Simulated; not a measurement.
# V_Rb (−1) in a 36-atom cell of Rb2SiF6 (Fm-3m)

Wanted: the geometry of V_Rb at charge −1 in Rb2SiF6 (Fm-3m), and the states that it brings. We take a cell of 36 host atoms with 1 Rb taken out.

Method: plane-wave PAW DFT, PBEsol; relaxation and single points of a defect supercell at fixed charge in a uniform background.

### 1. The starting structure

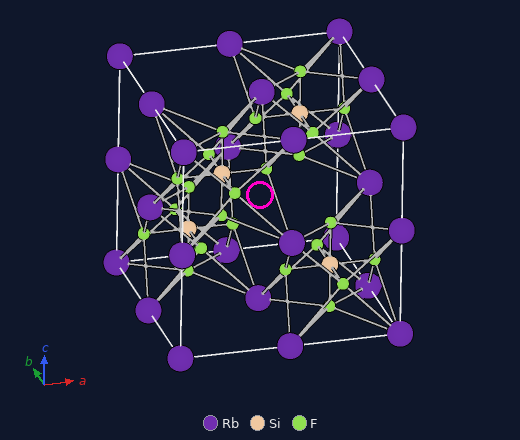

The cell as given, slightly off an axis (rubidium purple, silicon light orange, fluorine green). A ring marks the centre wherever it is empty. Bonds to atoms that aren't drawn are left out. Some periodic images of atoms are drawn too.

The cell holds 35 atoms: 7 Rb, 4 Si and 24 F. Cell: a = 8.419 Å, b = 8.419 Å, c = 8.419 Å, α = 90.0°, β = 90.0°, γ = 90.0°. It derives from Rb2SiF6 (space group Fm-3m). Nearest the centre at fractional (0.750, 0.250, 0.250): F31 at 3.00 Å, F30 at 3.00 Å, F35 at 3.00 Å, F34 at 3.00 Å, F24 at 3.00 Å, F19 at 3.00 Å, F14 at 3.00 Å, F16 at 3.00 Å. The cell carries charge −1.

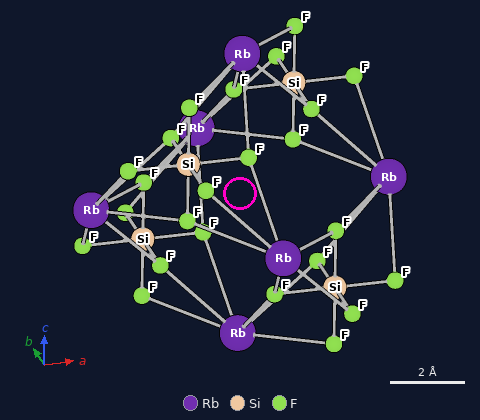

The atoms within 5 Å of the centre. A ring marks the centre wherever it is empty.

Known beforehand: the electronic dielectric constant, 1.95, and the static one, 5.55, computed on the host (DFPT, PBEsol).

The cell's shortest repeat is 8.4 Å.

### 2. Relaxing the atoms, PBEsol

Random displacements of about 0.05 Å break the site symmetry at the start, so that the relaxation can reach a distorted minimum if there is one. Forces are taken at the zone centre alone. The cell holds 1 electron more than the neutral one, with a uniform background that keeps it neutral on the whole.

Input file qm1.relax/input.yaml:

```yaml
crystal:
  lattice:
    - [8.41925555, 0.0, 0.0]
    - [0.0, 8.41925555, 0.0]
    - [0.0, 0.0, 8.41925555]
  atoms:
    - { symbol: Rb, position: [0.25, 0.25, 0.75] }
    - { symbol: Rb, position: [0.25, 0.75, 0.25] }
    - { symbol: Rb, position: [0.75, 0.75, 0.75] }
    - { symbol: Rb, position: [0.25, 0.25, 0.25] }
    - { symbol: Rb, position: [0.25, 0.75, 0.75] }
    - { symbol: Rb, position: [0.75, 0.25, 0.75] }
    - { symbol: Rb, position: [0.75, 0.75, 0.25] }
    - { symbol: Si, position: [0.0, 0.0, 0.0] }
    - { symbol: Si, position: [0.0, 0.5, 0.5] }
    - { symbol: Si, position: [0.5, 0.0, 0.5] }
    - { symbol: Si, position: [0.5, 0.5, 0.0] }
    - { symbol: F, position: [0.0, 0.29734427, 0.5] }
    - { symbol: F, position: [0.0, 0.79734427, 0.0] }
    - { symbol: F, position: [0.5, 0.29734427, 0.0] }
    - { symbol: F, position: [0.5, 0.79734427, 0.5] }
    - { symbol: F, position: [0.0, 0.0, 0.20265573] }
    - { symbol: F, position: [0.0, 0.5, 0.70265573] }
    - { symbol: F, position: [0.5, 0.0, 0.70265573] }
    - { symbol: F, position: [0.5, 0.5, 0.20265573] }
    - { symbol: F, position: [0.0, 0.0, 0.79734427] }
    - { symbol: F, position: [0.0, 0.5, 0.29734427] }
    - { symbol: F, position: [0.5, 0.0, 0.29734427] }
    - { symbol: F, position: [0.5, 0.5, 0.79734427] }
    - { symbol: F, position: [0.0, 0.20265573, 0.0] }
    - { symbol: F, position: [0.0, 0.70265573, 0.5] }
    - { symbol: F, position: [0.5, 0.20265573, 0.5] }
    - { symbol: F, position: [0.5, 0.70265573, 0.0] }
    - { symbol: F, position: [0.29734427, 0.0, 0.5] }
    - { symbol: F, position: [0.29734427, 0.5, 0.0] }
    - { symbol: F, position: [0.79734427, 0.0, 0.0] }
    - { symbol: F, position: [0.79734427, 0.5, 0.5] }
    - { symbol: F, position: [0.20265573, 0.0, 0.0] }
    - { symbol: F, position: [0.20265573, 0.5, 0.5] }
    - { symbol: F, position: [0.70265573, 0.0, 0.5] }
    - { symbol: F, position: [0.70265573, 0.5, 0.0] }
  host:
    repeats: [1, 1, 1]
    atoms:
      - { symbol: Rb, position: [0.25, 0.25, 0.75] }
      - { symbol: Rb, position: [0.25, 0.75, 0.25] }
      # ... 34 more atoms of the perfect host
total_charge: -1
basis:
  ecutwfc: 420
  xc_grid: 2
hamiltonian:
  xc: pbesol
  pseudopotentials: { kind: paw, paw: { folder: soft_1 }, xc_functional: pbe }
kpoints:
  mp_grid: { grid: [1, 1, 1] }
scf:
  occupations: { method: fixed }
  max_iter: 60
output:
  forces: true
  charged_corrections:
    epsilon: 1.95
    static_epsilon: 5.55
    defect_position: [0.75, 0.25, 0.25]
relax:
  f_tol: 0.02
  max_steps: 80
  random_displacement: { amplitude: 0.05, seed: 6717 }
checkpoint:
  write: "../qm1.relax.run"
  compress: false
  write_wavefunctions: true
  write_every: 100000
```

Command:

```bash
dft run input.yaml --threads 4 --pin off --max-ram 15073MiB --backend cpu --events-out ev --progress --plain --runs-dir out
```

Numbers of over 12 decimals in the logs are rounded to 6 here.

The program printed:

```text
[... repeated set-up lines and file paths are left out, and long positions are rounded to six places ...]
Engine: dft, aarch64-unknown-linux-gnu
Pseudopotentials: kind: paw
Pseudopotential: Rb, paw, valence charge 9, recommended cutoff 420 eV (normal), soft_1/Rb.paw
Pseudopotential: Si, paw, valence charge 4, recommended cutoff 420 eV (normal), soft_1/Si.paw
Pseudopotential: F, paw, valence charge 7, recommended cutoff 420 eV (normal), soft_1/F.paw
Functional definition: PBEsol
  exchange = pbesol_x
  correlation = pbesol_c
Crystal: 35 atoms, lattice volume = 596.789 Å³
Basis set: ecut = 420 eV, 11633 PW (Γ), exchange–correlation on 120×120×120 points (8 copies of the dense FFT grid, shifted against one another)
Bands: 159, of which v1, the nominal top of the filled ones, is band 124 counted from 1 (123 counted from 0)
Symmetry: 1 space group operations
k-points: 1
Non-local potential: Rb, projectors of the file, l = 0: 3, l = 1: 2, l = 2: 2
Non-local potential: Si, projectors of the file, l = 0: 2, l = 1: 2, l = 2: 1
Non-local potential: F, projectors of the file, l = 0: 2, l = 1: 2, l = 2: 1
PAW form: soft (Blöchl's): semilocal exchange-correlation on the pseudo side does not see the compensation charge
PAW frozen core: Rb, regenerated for the run's functional, and the local potential with it (the file was generated under x = pbe(κ = 0.804, μ = 0.219515), c = pbe(β = 0.066725))
PAW frozen core: Si, regenerated for the run's functional, and the local potential with it (the file was generated under x = pbe(κ = 0.804, μ = 0.219515), c = pbe(β = 0.066725))
PAW frozen core: F, regenerated for the run's functional, and the local potential with it (the file was generated under x = pbe(κ = 0.804, μ = 0.219515), c = pbe(β = 0.066725))
PAW one-centre angular grid: Rb, 110 points (default); XC on 64 Gauss nodes
PAW one-centre angular grid: Si, 110 points (default); XC on 64 Gauss nodes
PAW one-centre angular grid: F, 110 points (default); XC on 64 Gauss nodes
Initial density: superposition of atomic densities (chi_scale 0.1, normalization cell, long waves kept (reshape's long-wave potential 0.38 eV rms))
Initial wavefunctions: pseudopotential atomic-orbital guess
Functional: x = pbesol(κ = 0.804, μ = 0.123457), c = pbesol(β = 0.046)
SCF iter   1: F=—  HF=-44275.433579 eV  |F-HF|=—  |Δ(HF+E_count)|=         —  Δρ=8.29e-2  dr2=5.10e1  ethr=3.10e-3  ⟨swp⟩=7.0  Hψ=541  notcnv=0  defer=32
preconditioner: auto → Resta (q_TF=auto, 2.357 Å⁻¹)  ε∞=3.1  [insulator: Δε(μ)=4.166 eV  Ē_g=16.075 eV  n_scr=122 (ndim 8)  ℏωp=23.3 eV  f_vac=0.121  ε∞_Penn≈3.1]
SCF iter   2: F=—  HF=-44259.621883 eV  |F-HF|=—  |Δ(HF+E_count)|=    1.58e1  Δρ=3.06e-2  dr2=9.69e0  ethr=3.10e-3  ⟨swp⟩=4.0  Hψ=314  notcnv=0  defer=32
SCF iter   3: F=—  HF=-44256.229760 eV  |F-HF|=—  |Δ(HF+E_count)|=    3.39e0  Δρ=1.39e-2  dr2=2.03e0  ethr=3.10e-3  ⟨swp⟩=3.0  Hψ=275  notcnv=0  defer=28
SCF iter   4: F=—  HF=-44255.488062 eV  |F-HF|=—  |Δ(HF+E_count)|=   7.42e-1  Δρ=5.40e-3  dr2=2.16e-1  ethr=8.20e-4  ⟨swp⟩=4.0  Hψ=266  notcnv=0  defer=33
SCF iter   5: F=—  HF=-44255.484276 eV  |F-HF|=—  |Δ(HF+E_count)|=   3.79e-3  Δρ=3.27e-3  dr2=4.06e-2  ethr=8.71e-5  ⟨swp⟩=3.0  Hψ=296  notcnv=0  defer=33
SCF iter   6: F=—  HF=-44255.479985 eV  |F-HF|=—  |Δ(HF+E_count)|=   4.29e-3  Δρ=8.82e-4  dr2=4.94e-3  ethr=1.64e-5  ⟨swp⟩=3.0  Hψ=253  notcnv=0  defer=33
SCF iter   7: F=—  HF=-44255.483335 eV  |F-HF|=—  |Δ(HF+E_count)|=   3.35e-3  Δρ=2.51e-4  dr2=5.75e-4  ethr=1.99e-6  ⟨swp⟩=3.0  Hψ=259  notcnv=0  defer=33
SCF iter   8: F=—  HF=-44255.484235 eV  |F-HF|=—  |Δ(HF+E_count)|=   9.01e-4  Δρ=2.09e-4  dr2=1.66e-4  ethr=2.32e-7  ⟨swp⟩=2.0  Hψ=252  notcnv=0  defer=33
SCF iter   9: F=—  HF=-44255.484252 eV  |F-HF|=—  |Δ(HF+E_count)|=   1.67e-5  Δρ=5.47e-5  dr2=1.50e-5  ethr=6.70e-8  ⟨swp⟩=2.0  Hψ=251  notcnv=0  defer=33
SCF iter  10: F=-44255.484267 eV  HF=-44255.484267 eV  |F-HF|=5.06e-8  |Δ(HF+E_count)|=   1.51e-5  Δρ=1.34e-5  dr2=9.19e-7  ethr=4.03e-9  ⟨swp⟩=4.0  Hψ=483  notcnv=0
SCF 1 converged in 10 iterations: F = -44255.484267 eV  dr2 = 9.19e-7
  greatest PAW one-centre occupation: 0.973 electrons in one spin orbital (limit 2), on the Rb atom at site 0 (counted from 0), in its partial waves of l = 0
relax step   1: F+E_penalty+E_count = -44255.48426726 eV  Δ(F+E_penalty+E_count) = +0.000e0 eV  max|allowed force component| = 3.882e0 eV/Å  Δτ_max = 0.0000 Å  (10 SCF iters, dr2 threshold 1.00e-5 eV, accepted)
[... the SCF cycles and remarks between the steps are left out from here to the last step ...]
relax step   2: F+E_penalty+E_count = -44256.06383194 eV  Δ(F+E_penalty+E_count) = -5.796e-1 eV  max|allowed force component| = 2.489e0 eV/Å  Δτ_max = 0.1909 Å  (6 SCF iters, dr2 threshold 1.00e-4 eV, accepted)
relax step   3: F+E_penalty+E_count = -44256.45724842 eV  Δ(F+E_penalty+E_count) = -3.934e-1 eV  max|allowed force component| = 1.611e-1 eV/Å  Δτ_max = 0.1194 Å  (6 SCF iters, dr2 threshold 1.00e-4 eV, accepted)
relax step   4: F+E_penalty+E_count = -44256.46352674 eV  Δ(F+E_penalty+E_count) = -6.278e-3 eV  max|allowed force component| = 2.752e-3 eV/Å  Δτ_max = 0.0312 Å  (5 SCF iters, dr2 threshold 1.62e-6 eV, accepted)
iter 1 solved again at ethr=6.21e-10 eV; its pass at ethr=3.10e-3 eV (dr2=1.54e-6 eV) is discarded
SCF iter   1: F=—  HF=-44256.462763 eV  |F-HF|=—  |Δ(HF+E_count)|=         —  Δρ=1.79e-5  dr2=1.52e-6  ethr=6.21e-10  ⟨swp⟩=2.0  Hψ=380  notcnv=0  defer=26
SCF iter   2: F=—  HF=-44256.463527 eV  |F-HF|=—  |Δ(HF+E_count)|=   7.64e-4  Δρ=9.52e-6  dr2=6.46e-7  ethr=6.12e-10  ⟨swp⟩=3.0  Hψ=267  notcnv=0  defer=26
SCF iter   3: F=—  HF=-44256.463527 eV  |F-HF|=—  |Δ(HF+E_count)|=   1.65e-7  Δρ=6.76e-6  dr2=2.24e-7  ethr=2.60e-10  ⟨swp⟩=2.0  Hψ=198  notcnv=0  defer=26
SCF iter   4: F=-44256.463527 eV  HF=-44256.463527 eV  |F-HF|=2.42e-9  |Δ(HF+E_count)|=   2.13e-9  Δρ=2.03e-6  dr2=9.93e-9  ethr=4.03e-11  ⟨swp⟩=4.0  Hψ=504  notcnv=0
SCF 5 converged in 4 iterations: F = -44256.463527 eV  dr2 = 9.93e-9
relax step   5: F+E_penalty+E_count = -44256.46352699 eV  Δ(F+E_penalty+E_count) = -2.569e-7 eV  max|allowed force component| = 2.894e-3 eV/Å  Δτ_max = 0.0000 Å  (4 SCF iters, accepted)
NSCF: frozen V_eff on 1 k-points
the band table was solved once a step of the walk had ended and its energy, with any forces and stress, was formed, with the checks that follow a solve (830 applications of the Hamiltonian). They found nothing against the state; [...]
SCF converged after 4 iterations
Free energy (F): -44256.463527 eV
Harris-Foulkes:  -44256.463527 eV  (|F-HF|=2.42e-9)
Internal energy: -44256.463527 eV  (E = F + TS)
E sigma→0 (E₀):  -44256.463527 eV
Fermi energy:    0.188491 eV
--- Per-component energies (eV) ---
  E_band       = -1783.677295
  E_kinetic    = 6232.595557
  E_local      = -22540.396930  (includes V_loc(G=0)·N_el)
  E_nonlocal   = 3502.657236
  E_hartree    = 8269.420839
  E_xc         = -2926.761870
  E_vxc        = -3471.728723  (∫ρ·V_xc dr)
  E_paw        = -24764.699095  (= ΣΔE_a)
  E_vpaw       = -2045.659809  (= ΣTr[D̂ρ^β])
  E_aug_tail   = 0.016684  (compensation charges beyond the density's cutoff)
  E_ewald      = -12031.306514
  E_core_change = 2.010566  (= ΣΔE_core)
  E_smearing   = -0.000000  (= −TS)
  E_closure    = 0.000000  (closes the sum)
  E_deformation_potential = -10.974119  (in the stress; not in F)
  Σ components = -44256.463527   (vs F -44256.463527, Δ=0.00e0)
--- Forces (eV/Å), atoms counted from 1 ---
  atom   1  Rb     0.00000067    -0.00002908    -0.00101951
  atom   2  Rb    -0.00031043     0.00060191    -0.00030928
  atom   3  Rb     0.00075296    -0.00000827    -0.00053520
  atom   4  Rb     0.00021886     0.00004960    -0.00059352
  atom   5  Rb    -0.00014938    -0.00040903    -0.00007251
  atom   6  Rb    -0.00129491    -0.00024629    -0.00089388
  atom   7  Rb    -0.00036592     0.00049117     0.00001285
  atom   8  Si     0.00255380    -0.00142483    -0.00239095
  atom   9  Si     0.00207985     0.00143932     0.00103167
  atom  10  Si    -0.00198312    -0.00075671     0.00232955
  atom  11  Si    -0.00227308     0.00208321    -0.00142665
  atom  12  F      0.00119907     0.00019904    -0.00111845
  atom  13  F      0.00064121    -0.00107406    -0.00076322
  atom  14  F     -0.00054233     0.00198023     0.00066583
  atom  15  F      0.00057802    -0.00203661    -0.00025242
  atom  16  F      0.00038234    -0.00015033    -0.00161088
  atom  17  F      0.00239125    -0.00031556     0.00089708
  atom  18  F      0.00138744    -0.00145106     0.00136042
  atom  19  F      0.00031769     0.00042370    -0.00115658
  atom  20  F     -0.00070074     0.00039993    -0.00071565
  atom  21  F      0.00010562     0.00043764     0.00089060
  atom  22  F     -0.00096475    -0.00015417     0.00109433
  atom  23  F     -0.00289396     0.00110104    -0.00001473
  atom  24  F     -0.00011644    -0.00065539    -0.00017805
  atom  25  F      0.00135841     0.00155225     0.00030002
  atom  26  F      0.00036243    -0.00181078     0.00148547
  atom  27  F     -0.00148645     0.00071776     0.00167815
  atom  28  F     -0.00107329    -0.00122391     0.00147870
  atom  29  F     -0.00204741    -0.00015611     0.00256938
  atom  30  F      0.00047306     0.00030552     0.00063934
  atom  31  F      0.00111473     0.00012498     0.00080897
  atom  32  F      0.00106927     0.00074290    -0.00096050
  atom  33  F      0.00213807    -0.00109867    -0.00188612
  atom  34  F     -0.00051151    -0.00060319    -0.00077127
  atom  35  F     -0.00240268     0.00094013    -0.00059853
  max |Σ_I F_I| component: 2.55e-5 eV/Å
--- Charged-cell corrections in eV (Makov–Payne, q = -1.000 e, ε = 5.550) ---
  F (periodic)     = -44256.463527  (uncorrected; the corrections below are reported, never added to it)
  E_corr1          = +0.437180  (monopole, q²α_M/2εL)
  F Makov-Payne    = -44256.026347  (F + E_corr1; no measured alignment; for a localised charge, not one spread in a band: unchecked)
  no potential alignment in this run, which stands beside a crystal: run the host's input off dft write-host-input, and read the two finished runs by dft place-levels (neither reads a slab, a wire or a sheet, whose cell leaves a vacuum)
--- Band table (eV) ---
  k-point 0: bands = ["-22.2911", "-22.1951", "-22.1938", "-22.1498", [... 151 left out ...] "12.9047", "12.9048", "12.9050", "13.0908"]
--- Relaxed structure (5 steps of the walk, 5 accepted, 0 SCFs on fresh bases) ---
  F+E_penalty+E_count = -44256.46352699 eV   max|allowed force component| = 2.894e-3 eV/Å
  atoms:
    - { symbol: Rb, position: [0.249849, 0.250428, 0.750232] }
    - { symbol: Rb, position: [0.249909, 0.750293, 0.250176] }
    - { symbol: Rb, position: [0.749721, 0.750472, 0.750199] }
    - { symbol: Rb, position: [0.249739, 0.250413, 0.250230] }
    - { symbol: Rb, position: [0.249888, 0.750467, 0.750150] }
    - { symbol: Rb, position: [0.749972, 0.250374, 0.750263] }
    - { symbol: Rb, position: [0.749853, 0.750327, 0.250197] }
    - { symbol: Si, position: [0.004172, -0.004011, -0.003957] }
    - { symbol: Si, position: [0.003903, 0.504782, 0.504608] }
    - { symbol: Si, position: [0.495457, -0.003678, 0.504294] }
    - { symbol: Si, position: [0.495823, 0.504533, -0.004297] }
    - { symbol: F, position: [0.007401, 0.303861, 0.508279] }
    - { symbol: F, position: [0.005627, 0.791910, -0.005460] }
    - { symbol: F, position: [0.492210, 0.303614, -0.007591] }
    - { symbol: F, position: [0.493840, 0.792231, 0.506161] }
    - { symbol: F, position: [0.007340, -0.007367, 0.196964] }
    - { symbol: F, position: [0.005009, 0.506580, 0.708687] }
    - { symbol: F, position: [0.493444, -0.004983, 0.708387] }
    - { symbol: F, position: [0.491803, 0.508122, 0.196629] }
    - { symbol: F, position: [0.006035, -0.005648, 0.791953] }
    - { symbol: F, position: [0.007839, 0.507970, 0.303675] }
    - { symbol: F, position: [0.492443, -0.007425, 0.303378] }
    - { symbol: F, position: [0.494800, 0.505972, 0.791612] }
    - { symbol: F, position: [0.007741, 0.196917, -0.007469] }
    - { symbol: F, position: [0.005426, 0.708861, 0.505941] }
    - { symbol: F, position: [0.492013, 0.197239, 0.507446] }
    - { symbol: F, position: [0.494392, 0.708632, -0.006031] }
    - { symbol: F, position: [0.291361, -0.005242, 0.505459] }
    - { symbol: F, position: [0.291738, 0.506286, -0.006442] }
    - { symbol: F, position: [0.803255, -0.007322, -0.007691] }
    - { symbol: F, position: [0.802989, 0.508166, 0.507549] }
    - { symbol: F, position: [0.208260, -0.005714, -0.005266] }
    - { symbol: F, position: [0.207988, 0.506431, 0.506659] }
    - { symbol: F, position: [0.696370, -0.007143, 0.508182] }
    - { symbol: F, position: [0.696739, 0.507827, -0.007165] }
```

Run time: 8.4 s. Hardware: 4 threads of Arm Neoverse V2, shared host; peak memory 0.63 GiB.

Relaxation path:

| step | energy less that of the first step (eV) | largest force component (eV/Å) |
| --- | --- | --- |
| 1 | 0.0000 | 3.8816 |
| 2 | -0.5796 | 2.4888 |
| 3 | -0.9730 | 0.1611 |
| 4 | -0.9793 | 0.0028 |
| 5 | -0.9793 | 0.0029 |

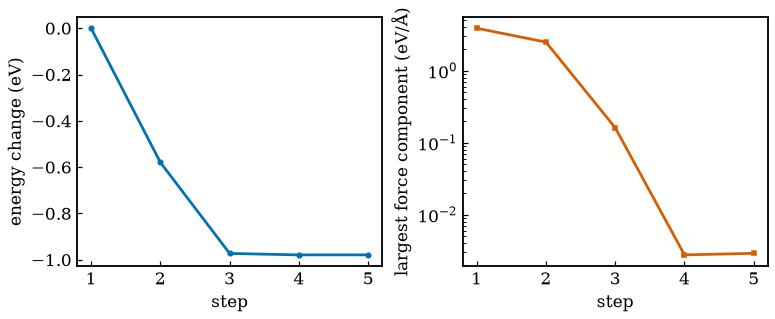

Energy and largest force along the relaxation.

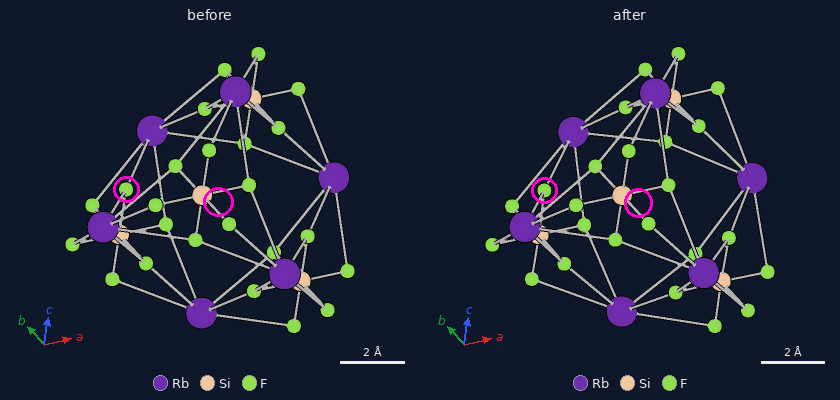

Before and after: the atoms that start within 5 Å of the centre. F19, which moves most, is ringed if it is among them. A ring with no atom in it marks the empty centre.

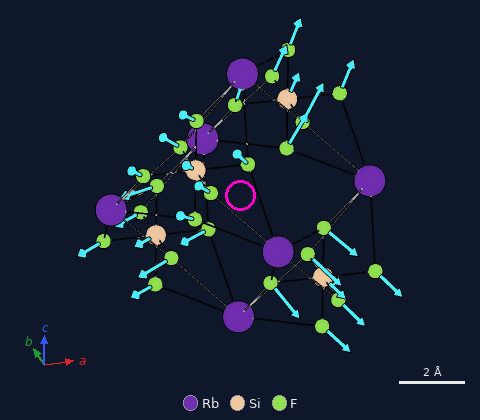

Displacements in the relaxation from the typed sites near the centre, exaggerated, the mean shift taken out; the longest in the cell stands for 0.11 Å. A ring marks the centre wherever it is empty.

The atoms that moved most (Å, from the sites as typed, ahead of the random displacement, the mean shift of all atoms taken out):

| atom | dx | dy | dz | length |
| --- | --- | --- | --- | --- |
| F19 | -0.068 | 0.065 | -0.052 | 0.107 |
| F12 | 0.064 | 0.051 | 0.068 | 0.107 |
| F21 | 0.067 | 0.064 | 0.052 | 0.106 |
| F34 | -0.052 | -0.064 | 0.067 | 0.106 |
| F24 | 0.067 | -0.052 | -0.064 | 0.106 |
| F30 | 0.051 | -0.065 | -0.066 | 0.106 |
| F14 | -0.064 | 0.049 | -0.065 | 0.104 |
| F16 | 0.063 | -0.065 | -0.049 | 0.103 |

The relaxed structure:

```xyz
35
Lattice="8.4193 0.0000 0.0000 0.0000 8.4193 0.0000 0.0000 0.0000 8.4193" Properties=species:S:1:pos:R:3 pbc="T T T"
Rb    2.1035    2.1084    6.3164
Rb    2.1041    6.3169    2.1063
Rb    6.3121    6.3184    6.3161
Rb    2.1026    2.1083    2.1068
Rb    2.1039    6.3184    6.3157
Rb    6.3142    2.1080    6.3167
Rb    6.3132    6.3172    2.1065
Si    0.0351   -0.0338   -0.0333
Si    0.0329    4.2499    4.2484
Si    4.1714   -0.0310    4.2458
Si    4.1745    4.2478   -0.0362
F     0.0623    2.5583    4.2793
F     0.0474    6.6673   -0.0460
F     4.1440    2.5562   -0.0639
F     4.1578    6.6700    4.2615
F     0.0618   -0.0620    1.6583
F     0.0422    4.2650    5.9666
F     4.1544   -0.0420    5.9641
F     4.1406    4.2780    1.6555
F     0.0508   -0.0476    6.6677
F     0.0660    4.2767    2.5567
F     4.1460   -0.0625    2.5542
F     4.1658    4.2599    6.6648
F     0.0652    1.6579   -0.0629
F     0.0457    5.9681    4.2597
F     4.1424    1.6606    4.2723
F     4.1624    5.9661   -0.0508
F     2.4530   -0.0441    4.2556
F     2.4562    4.2626   -0.0542
F     6.7628   -0.0616   -0.0648
F     6.7606    4.2784    4.2732
F     1.7534   -0.0481   -0.0443
F     1.7511    4.2638    4.2657
F     5.8629   -0.0601    4.2785
F     5.8660    4.2755   -0.0603
```

The largest force component ends at 0.0029 eV/Å, within the tolerance of 0.02 eV/Å. The energy fell by 0.98 eV, counted from the randomly displaced start.

The atoms nearest to the centre after the run:

| atom | distance (Å) |
| --- | --- |
| F16 | 3.097 |
| F35 | 3.099 |
| F22 | 3.099 |
| F30 | 3.099 |
| F24 | 3.100 |
| F26 | 3.101 |
| F34 | 3.101 |
| F14 | 3.101 |
| F31 | 3.102 |
| F12 | 3.103 |
| F21 | 3.104 |
| F19 | 3.106 |

(Continued in part 2 of 2.)

[Logs are printed without paths, hosts, clocks, repeated set-up lines and the standing remarks that a program may print on its own settings, such as how far it seeks lower states.]

[Hosts, paths, dates, database ids (printed as entryN), source tags and the programs' standing remarks are cut or masked in the printed files.]

[A defect's name tells the site on which it was built; relaxed atoms can leave that site.]

[For some hosts the program warned that the k-mesh of the response run may be too coarse for force constants and the static dielectric constant; such warnings are not shown here.]
